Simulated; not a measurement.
## Electronic structure of C in real space

```
C
1.0
    -2.45873    0.00000    0.00000
     0.00000    0.00000    7.24581
     1.22937    2.12933    0.00000
C
4
Direct
  0.13990 0.75000 0.93332
  0.86010 0.25000 0.06668
  0.47325 0.75000 0.59998
  0.52675 0.25000 0.40002
```

Space group P2₁/m; PAW files of the earlier set (soft_1).

Method: DFT PBEsol, scalar-relativistic, plane waves, PAW.

Core electrons are frozen (PAW), and the valence fields are smoothed inside the atomic spheres.

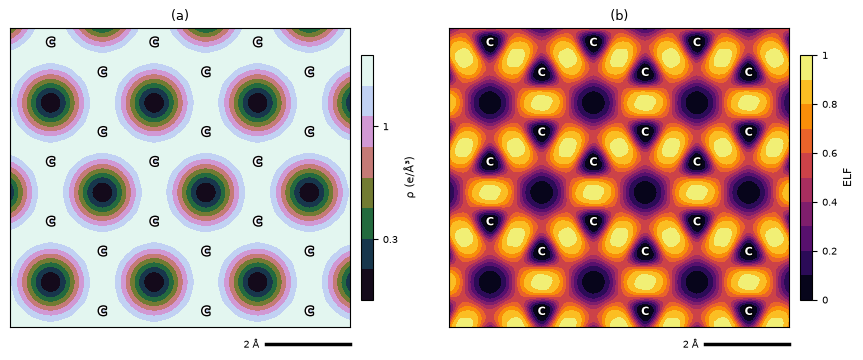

Figure 1. (a) valence pseudo-density; (b) ELF on the (010) plane of the conventional cell.

What do the fields say about this system?

Answer. Atoms in the plane: C.
C–C (1.42 Å): the density is about 2 e/Å³ at the midpoint; the ELF peaks at about 0.95 between the atoms; a covalent bond.
Between the atoms the lowest density in this plane is 0.16 e/Å³.

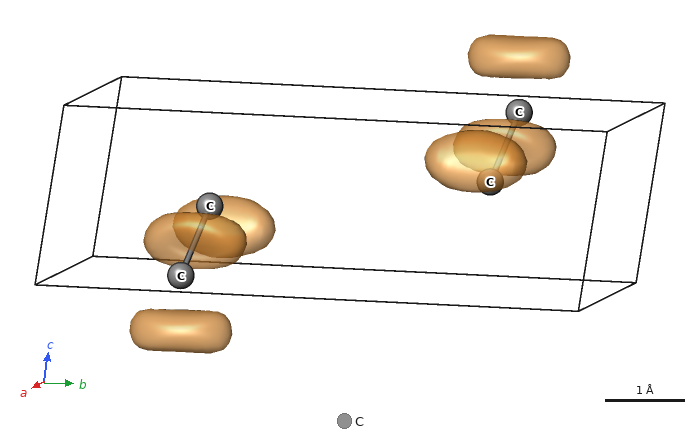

Figure 2. Isosurface of the electron localisation function at 0.8 (orange), seen slightly off an axis. Core shells and regions of very low density are left out. Sticks mark near contacts.

What do the ELF domains correspond to?

Answer. The ELF exceeds this value in six regions between bonded C–C atoms (shared pairs), counted in one cell of 4 atoms. Regions shared between cells count once.

Cost: the PBEsol single point behind this (4 atoms in its input) took 31 s of wall time on 2 threads of Arm Neoverse N1, with a peak memory of 0.58 GiB. The command was `dft run input.yaml --threads 2 --pin off --max-ram 4096MiB --backend cpu --events-out ev --progress --plain --runs-dir out`. The host was shared with other jobs. The program was a development build.
